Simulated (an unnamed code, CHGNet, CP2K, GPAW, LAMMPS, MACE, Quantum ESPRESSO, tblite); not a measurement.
**Running liquid Na(Cl,I) at 1300 K (64 atoms) with Quantum ESPRESSO**

Aim: run liquid Na(Cl,I) at 1300 K (64 atoms) in Quantum ESPRESSO and see how near its forces come to a plane-wave reference.

Main program and level: Quantum ESPRESSO 7.5; the method is named at each step.

### Step 1. Set-up

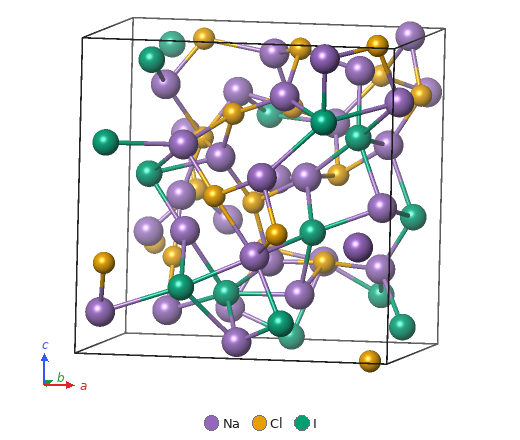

The starting structure, seen slightly off an axis (sodium purple, chlorine orange, iodine teal). Bonds to atoms that aren't drawn are left out. Some periodic images of atoms are drawn too.

The cell holds 64 atoms: 32 Na, 17 Cl and 15 I. Its edges and angles: a = 13.814 Å, b = 13.814 Å, c = 13.814 Å, α = 90.0°, β = 90.0°, γ = 90.0°. 64 atoms (32 Na, 17 Cl, 15 I) placed at random at 2.04 g/cm³, melted at 1800 K for 10 ps at fixed volume with the Lennard-Jones and Coulomb ion parameters for SPC/E (Joung and Cheatham, J. Phys. Chem. B 112, 9020 (2008)), full charges. Snapshot at the end of a hold of 20 ps at 1300 K and fixed volume.

The yardstick, on the same geometry:

| Item | Value |
| --- | --- |
| method | Kohn-Sham DFT, PBE, PAW, plane waves (unnamed code); cutoff 420 eV, Γ point, fermi-dirac smearing of 0.05 eV; PAW set soft_2 |
| r.m.s. force component | 0.2445 eV/Å |
| longest force | 0.7452 eV/Å |
| pressure | -0.9232 GPa |
| gap (highest filled to lowest empty level) | 1.982 eV |
| SCF cycles | 8 |
| time | 39 s on 4 threads of Arm Neoverse V1, shared host |
| CPU time | 2.5 min |

### Step 2. PBE, sssp-1.3.0-efficiency, 45/360 Ry

Method: Kohn-Sham DFT, PBE, SSSP efficiency 1.3.0 pseudopotentials, plane waves.

Input file pw.in:

```
&control
  calculation = 'scf'
  pseudo_dir = './pseudo'
  outdir = './tmp'
  disk_io = 'none'
  tprnfor = .true.
  tstress = .true.
/
&system
  ibrav = 0
  nat = 64
  ntyp = 3
  ecutwfc = 45
  ecutrho = 360
  nosym = .true.
  occupations = 'smearing'
  smearing = 'fd'
  degauss = 0.003675
/
&electrons
  conv_thr = 3.2e-07
  electron_maxstep = 100
  mixing_beta = 0.4
  mixing_mode = 'plain'
  diagonalization = 'david'
/
ATOMIC_SPECIES
Na 22.990 Na.upf
Cl 35.450 Cl.upf
I 126.904 I.upf
CELL_PARAMETERS angstrom
13.81440 0.00000 0.00000
0.00000 13.81440 0.00000
0.00000 0.00000 13.81440
ATOMIC_POSITIONS crystal
Na 0.29931 0.19981 0.65917
Na 0.51559 0.73994 0.52292
Na 0.29170 0.32124 0.37706
Na 0.93833 0.69220 0.99302
Na 0.38375 0.73981 0.79510
Na 0.86930 0.63890 0.25539
Na 0.61228 0.24694 0.81940
Na 0.47919 0.23542 0.03666
Na 0.95071 0.97895 0.79725
Na 0.91408 0.36777 0.46844
Na 0.98249 0.23145 0.81427
Na 0.22352 0.65274 0.46732
Na 0.89543 0.02151 0.36474
Na 0.31976 0.99631 0.37064
Na 0.18612 0.52400 0.82554
Na 0.37923 0.44867 0.60612
Na 0.65020 0.48765 0.54823
Na 0.64927 0.40833 0.18178
Na 0.54037 0.17082 0.31386
Na 0.65452 0.84152 0.25967
Na 0.52649 0.55690 0.93305
Na 0.82134 0.43470 0.89602
Na 0.68597 0.81125 0.70094
Na 0.05918 0.11636 0.12547
Na 0.57012 0.09511 0.57006
Na 0.51974 0.60060 0.27009
Na 0.37166 0.76183 0.10865
Na 0.21431 0.48676 0.11252
Na 0.09847 0.79789 0.33886
Na 0.88631 0.63586 0.64922
Na 0.77637 0.01009 0.95872
Na 0.19038 0.92382 0.64675
Cl 0.23770 0.85655 0.47277
Cl 0.08600 0.00106 0.28906
Cl 0.69996 0.57060 0.27566
Cl 0.82369 0.84396 0.85429
Cl 0.47273 0.54432 0.45901
Cl 0.47280 0.81820 0.29725
Cl 0.41000 0.15600 0.50225
Cl 0.63502 0.00935 0.39712
Cl 0.63605 0.39176 0.96220
Cl 0.99122 0.60819 0.81209
Cl 0.43517 0.33572 0.75289
Cl 0.29611 0.58317 0.97004
Cl 0.57336 0.65250 0.75686
Cl 0.71797 0.69426 0.54511
Cl 0.21283 0.60018 0.27462
Cl 0.28990 0.64108 0.65308
Cl 0.92397 0.13642 0.99765
I 0.16697 0.35515 0.55240
I 0.83653 0.87179 0.15811
I 0.70135 0.31447 0.38678
I 0.96767 0.49223 0.08491
I 0.82574 0.40802 0.68494
I 0.57459 0.73387 0.02657
I 0.97568 0.60684 0.42661
[... 4 atom lines left out ...]
I 0.63668 0.12338 0.10740
I 0.06678 0.09912 0.66415
I 0.45479 0.94272 0.71168
I 0.17803 0.28374 0.91879
K_POINTS gamma
```

Started as:

```bash
$ OMP_NUM_THREADS=1 mpirun -np 4 pw.x -in pw.in > output.txt
```

Output:

```text
Program PWSCF
     gamma-point specific algorithms are used
     one sub-group per band group will be used
     scalapack distributed-memory algorithm (size of sub-group:  2*  2 procs)
     Parallelization info
     sticks:   dense  smooth     PW     G-vecs:    dense   smooth      PW
     Min        4880    2436    609               513153   181431   22670
     Max        4882    2440    612               513158   181436   22674
     Sum       19525    9753   2441              2052625   725735   90687
     bravais-lattice index     =            0
     lattice parameter (alat)  =      26.1054  a.u.
     unit-cell volume          =   17790.6855 (a.u.)^3
     number of atoms/cell      =           64
     number of atomic types    =            3
     number of electrons       =       512.00
     number of Kohn-Sham states=          307
     kinetic-energy cutoff     =      45.0000  Ry
     charge density cutoff     =     360.0000  Ry
     scf convergence threshold =      3.2E-07
     mixing beta               =       0.4000
     number of iterations used =            8  plain     mixing
     Exchange-correlation= SLA  PW   PBX  PBC
                           (   1   4   3   4   0   0   0)
     crystal axes: (cart. coord. in units of alat)
               a(1) = (   1.000000   0.000000   0.000000 )
               a(2) = (   0.000000   1.000000   0.000000 )
               a(3) = (   0.000000   0.000000   1.000000 )
     reciprocal axes: (cart. coord. in units 2 pi/alat)
               b(1) = (  1.000000  0.000000  0.000000 )
               b(2) = (  0.000000  1.000000  0.000000 )
               b(3) = (  0.000000  0.000000  1.000000 )
     PseudoPot. # 1 for Na:
     Pseudo is Ultrasoft, Zval =  9.0
     PseudoPot. # 2 for Cl:
     Pseudo is Ultrasoft + core correction, Zval =  7.0
     PseudoPot. # 3 for I :
     Pseudo is Projector augmented-wave + core cor, Zval =  7.0
     atomic species   valence    mass     pseudopotential
     Na                9.00    22.99000     Na( 1.00)
     Cl                7.00    35.45000     Cl( 1.00)
     I                 7.00   126.90400     I ( 1.00)
     No symmetry found
   Cartesian axes
     number of k points=     1  Fermi-Dirac smearing, width (Ry)=  0.0037
                       cart. coord. in units 2pi/alat
        k(    1) = (   0.0000000   0.0000000   0.0000000), wk =   2.0000000
     Dense  grid:  1026313 G-vectors     FFT dimensions: ( 160, 160, 160)
     Smooth grid:   362868 G-vectors     FFT dimensions: ( 120, 120, 120)
     Initial potential from superposition of free atoms
     starting charge     511.7974, renormalised to     512.0000
     negative rho (up, down):  2.561E-01 0.000E+00
     Starting wfcs are  288 randomized atomic wfcs +   19 random wfcs
     Self-consistent Calculation
     iteration #  1     ecut=    45.00 Ry     beta= 0.40
     Threshold (ethr) on eigenvalues was too large:
     Diagonalizing with lowered threshold
     negative rho (up, down):  2.610E-01 0.000E+00
     total energy              =   -9306.64588160 Ry
     estimated scf accuracy    <       2.60096614 Ry
     iteration #  2     ecut=    45.00 Ry     beta= 0.40
     negative rho (up, down):  2.555E-01 0.000E+00
     total energy              =   -9306.96558376 Ry
     estimated scf accuracy    <       0.24399110 Ry
     iteration #  3     ecut=    45.00 Ry     beta= 0.40
     negative rho (up, down):  2.480E-01 0.000E+00
     total energy              =   -9306.99573974 Ry
     estimated scf accuracy    <       0.05214478 Ry
     iteration #  4     ecut=    45.00 Ry     beta= 0.40
     negative rho (up, down):  2.470E-01 0.000E+00
     total energy              =   -9307.00155415 Ry
     estimated scf accuracy    <       0.00211157 Ry
     iteration #  5     ecut=    45.00 Ry     beta= 0.40
     negative rho (up, down):  2.472E-01 0.000E+00
     total energy              =   -9307.00255633 Ry
     estimated scf accuracy    <       0.00018149 Ry
     iteration #  6     ecut=    45.00 Ry     beta= 0.40
     negative rho (up, down):  2.470E-01 0.000E+00
     total energy              =   -9307.00287802 Ry
     estimated scf accuracy    <       0.00003035 Ry
     iteration #  7     ecut=    45.00 Ry     beta= 0.40
     negative rho (up, down):  2.470E-01 0.000E+00
     total energy              =   -9307.00298458 Ry
     estimated scf accuracy    <       0.00000446 Ry
     iteration #  8     ecut=    45.00 Ry     beta= 0.40
     negative rho (up, down):  2.469E-01 0.000E+00
     End of self-consistent calculation
          k = 0.0000 0.0000 0.0000 ( 45344 PWs)   bands (ev):
   -52.7262 -52.4414 -51.9557 -51.9281 -51.9098 -51.7652 -51.7399 -51.7031
   -51.6880 -51.5971 -51.5856 -51.3984 -51.3972 -51.3299 -51.3192 -51.2882
   -51.2717 -51.2540 -51.2024 -51.1713 -51.1625 -51.1193 -51.0882 -51.0855
   -51.0780 -51.0152 -50.9733 -50.8958 -50.8044 -50.7879 -50.7773 -50.6351
   -24.6692 -24.6335 -24.5840 -24.3684 -24.3506 -24.3261 -23.8898 -23.8788
   -23.8679 -23.8629 -23.8363 -23.8332 -23.8208 -23.8126 -23.7848 -23.7176
   -23.6691 -23.6536 -23.6532 -23.6511 -23.6484 -23.6349 -23.6223 -23.6210
   -23.5897 -23.5869 -23.5732 -23.5336 -23.5260 -23.4954 -23.4951 -23.4935
   -23.4818 -23.3343 -23.3339 -23.3197 -23.3025 -23.2956 -23.2892 -23.2670
   -23.2651 -23.2457 -23.2341 -23.2332 -23.2232 -23.2226 -23.2100 -23.2098
   -23.2056 -23.2015 -23.1802 -23.1598 -23.1538 -23.1413 -23.1277 -23.1043
   -23.0950 -23.0928 -23.0906 -23.0870 -23.0740 -23.0719 -23.0627 -23.0572
[...]
4.0627   4.1299   4.1769   4.2069   4.2436   4.3818   4.4075   4.5446
     4.5664   4.6334   4.6896   4.7439   4.7809   4.8407   4.8956   4.9321
     5.0146   5.0599   5.0679   5.1205   5.2017   5.2620   5.3065   5.3239
     5.3559   5.4371   5.4711   5.5136   5.5671   5.6018   5.6485   5.7113
     5.7776   5.8393   5.8925   5.9476   5.9699   6.0190   6.0428   6.0686
     6.1419   6.1881   6.2172
     the Fermi energy is     1.3417 ev
!    total energy              =   -9307.00304165 Ry
     estimated scf accuracy    <       0.00000030 Ry
     smearing contrib. (-TS)   =      -0.00000000 Ry
     internal energy E=F+TS    =   -9307.00304165 Ry
     The total energy is F=E-TS. E is the sum of the following terms:
     one-electron contribution =   -3573.11298748 Ry
     hartree contribution      =    1885.94423619 Ry
     xc contribution           =   -1246.98289451 Ry
     ewald contribution        =   -1564.95859523 Ry
     one-center paw contrib.   =   -4807.89280063 Ry
     convergence has been achieved in   8 iterations
     negative rho (up, down):  2.469E-01 0.000E+00
     Forces acting on atoms (cartesian axes, Ry/au):
     atom    1 type  1   force =    -0.00077121    0.00456929    0.01141035
     atom    2 type  1   force =    -0.00103891   -0.00715583   -0.00140156
     atom    3 type  1   force =     0.00729870   -0.00900735   -0.01168799
     atom    4 type  1   force =     0.00413069    0.01407073   -0.02021131
     atom    5 type  1   force =     0.00750943   -0.00333792    0.00221570
     atom    6 type  1   force =    -0.00427099    0.00213072   -0.02243978
     atom    7 type  1   force =    -0.00043464    0.01062419   -0.00216311
     atom    8 type  1   force =    -0.02147941    0.01017562    0.00453836
     atom    9 type  1   force =     0.00894108   -0.01424619    0.01991062
     atom   10 type  1   force =    -0.00001995    0.00947676    0.00532215
     atom   11 type  1   force =     0.00437010   -0.00105632    0.01575443
     atom   12 type  1   force =     0.00671267   -0.00999665    0.00190812
[...]
atom   60 type  3   force =    -0.01774280    0.01517771   -0.01326832
     atom   61 type  3   force =     0.00416262   -0.00007454    0.00001520
     atom   62 type  3   force =     0.00562069   -0.00280931   -0.01811464
     atom   63 type  3   force =     0.00096421   -0.00352955   -0.00886534
     atom   64 type  3   force =    -0.00164365    0.01101158   -0.00407600
     Total force =     0.132567     Total SCF correction =     0.001209
     Computing stress (Cartesian axis) and pressure
     negative rho (up, down):  2.469E-01 0.000E+00
          total   stress  (Ry/bohr**3)                   (kbar)     P=       -9.09
  -0.00005923   0.00000629  -0.00001061           -8.71        0.92       -1.56
   0.00000629  -0.00006171  -0.00000717            0.92       -9.08       -1.05
  -0.00001061  -0.00000717  -0.00006445           -1.56       -1.05       -9.48
     Message from routine punch:
     Nothing written, as per user request (disk_io='none')
```

Hardware: 4 MPI ranks of Arm Neoverse V1, shared host.

Banners, paths, timers and routine set-up lines are dropped from the logs unmarked, and long logs keep their key lines alone; longer cuts are marked.

Numbers from this run, and their distance from the reference:

```
r.m.s. force component                           : 0.246 eV/Å
r.m.s. difference of force components            : 5.585 meV/Å
longest difference of force vectors              : 21.01 meV/Å
force difference over r.m.s. force               : 2.284 %
slope of forces against the reference's          : 1.006
correlation of force components                  : 0.9998
gap (highest filled to lowest empty level) : 1.978 eV
gap difference                                   : -0.0038 eV
pressure                                         : -0.909 GPa
pressure difference                              : 0.0142 GPa
```

Length of the force difference by element (eV/Å):

| element | atoms | mean | most |
| --- | --- | --- | --- |
| Cl | 17 | 0.0077 | 0.015 |
| I | 15 | 0.0068 | 0.013 |
| Na | 32 | 0.01 | 0.021 |

Levels nearest the highest filled one (eV from it): -1.00, -0.92, -0.90, -0.80, -0.68, -0.60, -0.59, -0.44, -0.34, -0.30, -0.19, 0.00, 1.98, 2.77, 3.06, 3.15, 3.31, 3.36, 3.54, 3.59, 3.71, 3.78, 3.83, 3.85.

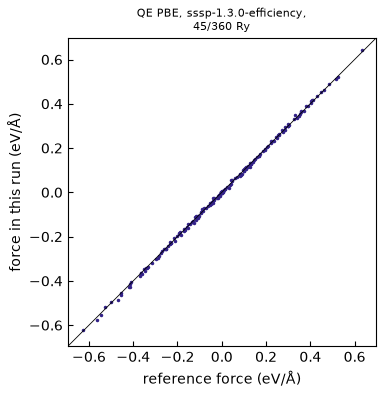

Force components against those of the reference; the line marks equality.

A closer look about I56, which bears the longest force: 9 atoms, nearest first, numbered in the order of the input, with positions taken from that point.

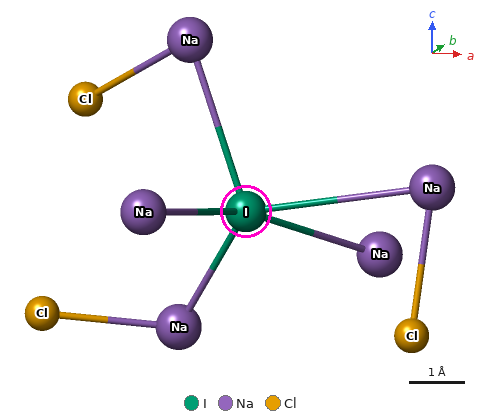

The atoms of the table, within 4.4 Å (arrows a, b, c point along x, y, z); some may hide others; the central atom is ringed.

| atom | x | y | z | distance (Å) | Fx | Fy | Fz (eV/Å) |
| --- | --- | --- | --- | --- | --- | --- | --- |
| I56 | 0.00 | 0.00 | 0.00 | 0.00 | 0.39 | 0.08 | 0.64 |
| Na6 | -1.47 | 0.44 | -2.37 | 2.82 | -0.11 | 0.05 | -0.58 |
| Na30 | -1.23 | 0.40 | 3.08 | 3.34 | 0.01 | -0.11 | 0.03 |
| Na29 | 1.70 | 2.64 | -1.21 | 3.36 | 0.08 | 0.17 | -0.26 |
| Na10 | -0.85 | -3.30 | 0.58 | 3.46 | 0.00 | 0.24 | 0.14 |
| Na12 | 3.42 | 0.63 | 0.56 | 3.53 | 0.17 | -0.26 | 0.05 |
| Cl47 | 3.28 | -0.09 | -2.10 | 3.89 | 0.08 | 0.43 | 0.12 |
| Cl46 | -3.56 | 1.21 | 1.64 | 4.10 | -0.02 | 0.13 | 0.08 |
| Cl35 | -3.81 | -0.50 | -2.09 | 4.37 | -0.03 | 0.00 | -0.11 |

Forces lie 2.3 % from the reference's.

### Step 3. PBE, sssp-1.3.0-efficiency, 45/360 Ry, paro

Method: Kohn-Sham DFT, PBE, SSSP efficiency 1.3.0 pseudopotentials, plane waves.

Changes to pw.in since step 2:

```diff
@@ -24,3 +24,3 @@
   mixing_mode = 'plain'
-  diagonalization = 'david'
+  diagonalization = 'paro'
 /
```

Output:

```text
[banner, memory and clock lines left out]
Program PWSCF
     gamma-point specific algorithms are used
     one sub-group per band group will be used
     bravais-lattice index     =            0
[... lines left out ...]
     total energy              =   -9306.97146996 Ry
[... lines left out ...]
     total energy              =   -9306.99573733 Ry
[... lines left out ...]
     total energy              =   -9307.00151564 Ry
[... lines left out ...]
     total energy              =   -9307.00257770 Ry
[... lines left out ...]
     total energy              =   -9307.00288192 Ry
[... lines left out ...]
     total energy              =   -9307.00298512 Ry
[... lines left out ...]
     the Fermi energy is     1.3415 ev
!    total energy              =   -9307.00304172 Ry
[... lines left out ...]
     The total energy is F=E-TS. E is the sum of the following terms:
     one-electron contribution =   -3573.11280830 Ry
     hartree contribution      =    1885.94383006 Ry
     xc contribution           =   -1246.98260507 Ry
     ewald contribution        =   -1564.95859523 Ry
     one-center paw contrib.   =   -4807.89286317 Ry
     convergence has been achieved in   8 iterations
     negative rho (up, down):  2.469E-01 0.000E+00
     Forces acting on atoms (cartesian axes, Ry/au):
     atom    1 type  1   force =    -0.00078184    0.00455660    0.01143157
     atom    2 type  1   force =    -0.00105121   -0.00714593   -0.00138404
     atom    3 type  1   force =     0.00726036   -0.00900544   -0.01170491
[...]
atom   63 type  3   force =     0.00096741   -0.00351977   -0.00886080
     atom   64 type  3   force =    -0.00163069    0.01100568   -0.00407221
     Total force =     0.132619     Total SCF correction =     0.001269
     Computing stress (Cartesian axis) and pressure
     negative rho (up, down):  2.469E-01 0.000E+00
          total   stress  (Ry/bohr**3)                   (kbar)     P=       -9.11
  -0.00005937   0.00000629  -0.00001061           -8.73        0.92       -1.56
   0.00000629  -0.00006184  -0.00000717            0.92       -9.10       -1.05
  -0.00001061  -0.00000717  -0.00006460           -1.56       -1.05       -9.50
     Message from routine punch:
     Nothing written, as per user request (disk_io='none')
```

Numbers from this run, and their distance from the reference:

* r.m.s. force component: 0.2461 eV/Å
* r.m.s. difference of force components: 5.623 meV/Å
* longest difference of force vectors: 20.96 meV/Å
* force difference over r.m.s. force: 2.3 %
* slope of forces against the reference's: 1.006
* correlation of force components: 0.9998
* gap (highest filled to lowest empty level): 1.979 eV
* gap difference: -0.0035 eV
* pressure: -0.911 GPa
* pressure difference: 0.0122 GPa
* energy less the same-level run's: 0 meV/atom
* r.m.s. force difference from the same-level run: 0.465 meV/Å

Against the first run (2.3 %), the force difference from the reference is 2.3 %: another solver or mixer reaches the same state.

(Part 1 of 2 ends here.)

[Also dropped from logs without a mark: logging warnings of Python, and SIESTA's first energy breakdown and zero terms.]

[Logs are printed without paths, hosts, clocks, repeated set-up lines and the standing remarks that a program may print on its own settings, such as how far it seeks lower states.]

[Hosts, paths, dates, database ids (printed as entryN), source tags and the programs' standing remarks are cut or masked in the printed files.]
